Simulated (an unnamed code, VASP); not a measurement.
# BaO: VASP beside the unnamed code, part 2 of 2

Wanted: the spread between two codes on one cell, functional and k mesh.  The cell comes out of the VASP series on this material, whose earlier steps may have relaxed, scaled or displaced it; both programs get it as it stands.

VASP 6.6.1 and the unnamed code.

So far. Step 4 (Comparison): A further unnamed-code single point at VASP's end cell gives -2.07 GPa where VASP has 0.00 GPa.

**5. VASP: band structure, HSE06**

Level of this step: HSE06; plane waves and PAW (Ba_sv, O) (VASP).

The same path points are solved in both programs, so levels can be compared one by one. The cell compared in this pair holds 42.48 Å³, against 41.15 Å³ for the pair before.

Input file INCAR:

```
SYSTEM = BaO
PREC = Accurate
ENCUT = 460
EDIFF = 1E-06
NELM = 100
ISMEAR = 0
SIGMA = 0.03
LREAL = .FALSE.
ALGO = Normal
LHFCALC = .TRUE.
AEXX = 0.25
GGA = PE
HFSCREEN = 0.2
LASPH = .TRUE.
NBANDS = 14
PRECFOCK = Fast
LORBIT = 11
LWAVE = .FALSE.
LCHARG = .FALSE.
KPAR = 4
```

Input file POSCAR:

```
BaO
1.0
    0.0000000000      2.7695000000      2.7695000000
    2.7695000000      0.0000000000      2.7695000000
    2.7695000000      2.7695000000      0.0000000000
Ba O
1 1
Direct
    0.0000000000      0.0000000000      0.0000000000
    0.5000000000      0.5000000000      0.5000000000
```

Input file KPOINTS:

```
Automatic mesh
0
Gamma
5 5 5
0 0 0
```

Input file KPOINTS_OPT:

```
Line mode
10
Line-mode
Reciprocal
  0.00000000   0.00000000   0.00000000 GAMMA
  0.50000000   0.00000000   0.50000000 X

  0.50000000   0.00000000   0.50000000 X
  0.50000000   0.25000000   0.75000000 W

  0.50000000   0.25000000   0.75000000 W
  0.37500000   0.37500000   0.75000000 K

  0.37500000   0.37500000   0.75000000 K
  0.00000000   0.00000000   0.00000000 GAMMA

  0.00000000   0.00000000   0.00000000 GAMMA
  0.50000000   0.50000000   0.50000000 L

  0.50000000   0.50000000   0.50000000 L
  0.62500000   0.25000000   0.62500000 U

  0.62500000   0.25000000   0.62500000 U
  0.50000000   0.25000000   0.75000000 W

  0.50000000   0.25000000   0.75000000 W
  0.50000000   0.50000000   0.50000000 L

  0.50000000   0.50000000   0.50000000 L
  0.37500000   0.37500000   0.75000000 K

  0.62500000   0.25000000   0.62500000 U
  0.50000000   0.00000000   0.50000000 X
```

PAW data sets: Ba_sv and O (PBE family, release 64).

Launch:

```sh
$ mpirun -np 4 vasp_std
```

Numbers of over 12 decimals in the logs are rounded to 6 here.

Output:

```text
[banner, memory and clock lines left out]
running    4 mpi-ranks, on    1 nodes
[...]
LDA part: xc-table for (Slater+PW92), standard interpolation
 found WAVECAR, reading the header
 POSCAR, INCAR and KPOINTS ok, starting setup
[...]
reading WAVECAR
 the WAVECAR file was read successfully
 initial charge from wavefunction
 entering main loop
       N       E                     dE             d eps       ncg     rms          rms(c)
DAV:   1    -0.139262231540E+02   -0.13926E+02   -0.36844E-01   286   0.716E+00    0.127E+00
DAV:   2    -0.138816455526E+02    0.44578E-01   -0.10158E-01   310   0.295E+00    0.430E-01
DAV:   3    -0.138879407820E+02   -0.62952E-02   -0.13647E-02   328   0.907E-01    0.443E-01
DAV:   4    -0.138857669560E+02    0.21738E-02   -0.34679E-03   292   0.498E-01    0.155E-01
[...]
DAV:   8    -0.138857052146E+02    0.27841E-05   -0.95217E-06   316   0.303E-02    0.184E-02
DAV:   9    -0.138857064995E+02   -0.12849E-05   -0.34495E-06   298   0.180E-02    0.104E-02
DAV:  10    -0.138857073232E+02   -0.82372E-06   -0.71195E-07   230   0.846E-03
   1 F= -.13885707E+02 E0= -.13885707E+02  d E =-.804071E-24
 Start KPOINTS_OPT (optional k-point list driver)
k-point batch [1-10\100]
       N       E                     dE             ncg
DAV:   1    -0.388276325592E+03   -0.29852E+04      280
DAV:   2    -0.135140289957E+04   -0.96313E+03      364
DAV:   3    -0.143380749218E+04   -0.82405E+02      326
DAV:   4    -0.143513855571E+04   -0.13311E+01      342
DAV:   5    -0.143516030147E+04   -0.21746E-01      360
DAV:   6    -0.143516070866E+04   -0.40719E-03      356
DAV:   7    -0.143516071689E+04   -0.82324E-05      276
DAV:   8    -0.143516071713E+04   -0.23958E-06      170
[...]
k-point batch [91-100\100]
       N       E                     dE             ncg
DAV:   1    -0.528324055938E+03   -0.61732E+04      280
DAV:   2    -0.138991577800E+04   -0.86159E+03      360
DAV:   3    -0.145152439852E+04   -0.61609E+02      378
DAV:   4    -0.145266437807E+04   -0.11400E+01      384
DAV:   5    -0.145268541699E+04   -0.21039E-01      404
DAV:   6    -0.145268632764E+04   -0.91066E-03      396
DAV:   7    -0.145268636129E+04   -0.33642E-04      328
DAV:   8    -0.145268636194E+04   -0.65064E-06      280
```

Hardware: 4 MPI ranks of Intel Xeon 6975P-C (Granite Rapids), shared host.

Parts of OUTCAR (step 5):

```text
 POSITION                                       TOTAL-FORCE (eV/Angst)
 -----------------------------------------------------------------------------------
      0.00000      0.00000      0.00000        -0.000000     -0.000000      0.000000
      2.76950      2.76950      2.76950         0.000000      0.000000     -0.000000
 -----------------------------------------------------------------------------------
    total drift:                                0.000000      0.000000      0.000000

  FREE ENERGIE OF THE ION-ELECTRON SYSTEM (eV)
  ---------------------------------------------------
  free  energy   TOTEN  =       -13.8857073232 eV

  energy  without entropy=      -13.8857073232  energy(sigma->0) =      -13.88570732

[... 3 further parts left out ...]
[key lines of the parts left out:]
E-fermi :   1.0220
```

**6. The unnamed code: band structure, HSE06**

The same cell, functional, mesh and smearing now go to the unnamed code, which takes its cutoff from its data sets.

Input file input.yaml:

```yaml
crystal:
  lattice:
    - [0.0, 2.7695, 2.7695]
    - [2.7695, 0.0, 2.7695]
    - [2.7695, 2.7695, 0.0]
  atoms:
    - { symbol: Ba, position: [0.0, 0.0, 0.0] }
    - { symbol: O, position: [0.5, 0.5, 0.5] }
hamiltonian:
  xc: { exchange: pbe, correlation: pbe, exx: { coeff: 0.25, omega: 0.2 } }
  pseudopotentials: { kind: paw }
kpoints:
  mp_grid: { grid: [5, 5, 5] }
  band_path:
    path:
      - [0.0, 0.0, 0.0]
      - [0.5, 0.0, 0.5]
      - [0.5, 0.22222, 0.72222]
      - [0.40278, 0.34722, 0.75]
      - [0.125, 0.125, 0.25]
      - [0.27778, 0.27778, 0.27778]
      - [0.55556, 0.38889, 0.55556]
      - [0.58333, 0.25, 0.66667]
      - [0.5, 0.30556, 0.69444]
      - [0.48611, 0.48611, 0.52778]
      - [0.625, 0.25, 0.625]
      - [0.5, 0.0, 0.5]
    npoints: 1
scf:
  occupations: { method: gaussian, width: 0.03 }
  n_extra_bands: 7
output:
  forces: true
  stress: true
  eigenvalues: true
  write_density: true
  write_potential: true
  elf: true
  volumetric_format: npy
```

Launch:

```sh
$ dft run input.yaml --threads 4 --pin off --max-ram 9216MiB --backend cpu --events-out ev --progress --plain --runs-dir out
```

Output:

```text
[...]
--- Band table (eV; the first three rows and the last of 10) ---
  k-point 0: bands = [... 4 lower, -3.1118, 7.1321, 7.1321, 7.1321, 12.5810, 13.8187, 13.8187, 13.8187, ... 3 higher]
  k-point 1: bands = [... 4 lower, -3.1512, 6.4767, 6.7090, 6.7090, 13.4184, 14.1779, 14.5177, 14.5177, ... 3 higher]
  k-point 2: bands = [... 4 lower, -3.2127, 5.6767, 6.1252, 6.1252, 13.8610, 16.0711, 16.0711, 16.4597, ... 3 higher]
  k-point 9: bands = [... 4 lower, -3.2425, 6.2069, 7.0071, 7.3148, 12.8748, 14.7252, 16.2655, 17.9721, ... 3 higher]
[key lines of the parts left out:]
Free energy (F): -6524.117074 eV
Fermi energy:    9.326429 eV
P = ⅓ Tr σ = -0.3127 GPa (-3.127 kbar)
```

It took 52 s on 4 threads of Arm Neoverse N1, shared host; peak memory 0.86 GiB.

**7. Comparison**

What differs besides the data sets and the points named for the pairs above, as far as they apply: exact exchange at q = 0 is treated differently, which shows on coarse meshes; VASP keeps PBE cores, the unnamed code makes them for the functional; the cutoff is 420 eV in the unnamed code and 460 eV in VASP; VASP takes a coarser grid for exact exchange (PRECFOCK = Fast). Total energies have different zeros and are not compared.

Compared:

```csv
quantity,unnamed code,VASP,difference
gap over the path points (eV),3.336,3.269,+0.067
```

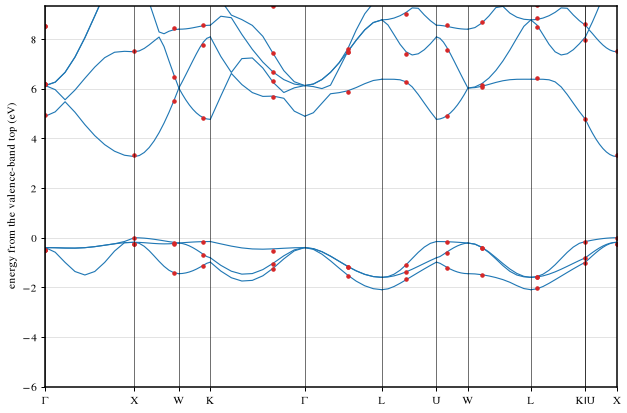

Bands from VASP (lines) and levels from the unnamed code (dots). Dots without a line are higher empty bands that the VASP plot leaves out.

Levels at points of the path, from each program's valence-band top (eV; 3 filled, then empty):

```
k (reciprocal lattice)                           unnamed                              VASP
     0.000 0.000 0.000  -0.50 -0.50 -0.50 4.95 6.19 6.19  -0.40 -0.40 -0.40 4.89 6.13 6.13
     0.500 0.000 0.500  -0.24 -0.24 0.00 3.34 7.54 10.33  -0.18 -0.18 0.00 3.27 7.49 10.53
     0.500 0.222 0.722  -1.43 -0.25 -0.20 5.49 6.49 8.43  -1.41 -0.23 -0.19 5.52 6.56 8.38
     0.403 0.347 0.750  -1.13 -0.69 -0.16 4.83 7.75 8.59  -1.11 -0.67 -0.16 4.83 7.88 8.54
     0.125 0.125 0.250  -1.27 -1.07 -0.52 5.66 6.30 6.68  -1.22 -1.02 -0.45 5.71 6.25 6.67
     0.278 0.278 0.278  -1.52 -1.18 -1.18 5.87 7.47 7.47  -1.50 -1.15 -1.15 5.92 7.49 7.49
     0.556 0.389 0.556  -1.68 -1.38 -1.09 6.28 7.38 9.02  -1.69 -1.38 -1.09 6.28 7.49 9.08
     0.583 0.250 0.667  -1.21 -0.59 -0.17 4.91 7.54 8.56  -1.19 -0.57 -0.16 4.92 7.66 8.51
     0.500 0.306 0.694  -1.50 -0.40 -0.39 6.05 6.15 8.70  -1.49 -0.39 -0.38 6.10 6.21 8.65
     0.486 0.486 0.528  -2.04 -1.58 -1.56 6.42 8.49 8.84  -2.06 -1.58 -1.56 6.38 8.57 8.79
```

Among the levels compared (up to four filled and three empty ones at each point), filled levels agree within 99 meV and empty ones within 203 meV.

**8. What came out**

```json
{"difference in volume (relaxation of cell and atoms, LDA)": "-2.5 %", "difference in gap over the path points (band structure, HSE06)": "0.067 eV"}
```

The difference in volume is -2.5 % (relaxation of cell and atoms, LDA), beyond the 1.2 % picked in this series as the mark of a large difference, as far as the stopping tolerances let one tell. A pressure difference of -2.07 GPa at VASP's end cell goes with -2.5 % of volume. How closely two codes agree says nothing of how well the functional describes the real material.

[Lines on the potential files, build, host, timing and source positions are cut from VASP's logs without a mark.]

[Logs are printed without paths, hosts, clocks, repeated set-up lines and the standing remarks that a program may print on its own settings, such as how far it seeks lower states.]

[Hosts, paths, dates, database ids (printed as entryN), source tags and the programs' standing remarks are cut or masked in the printed files.]
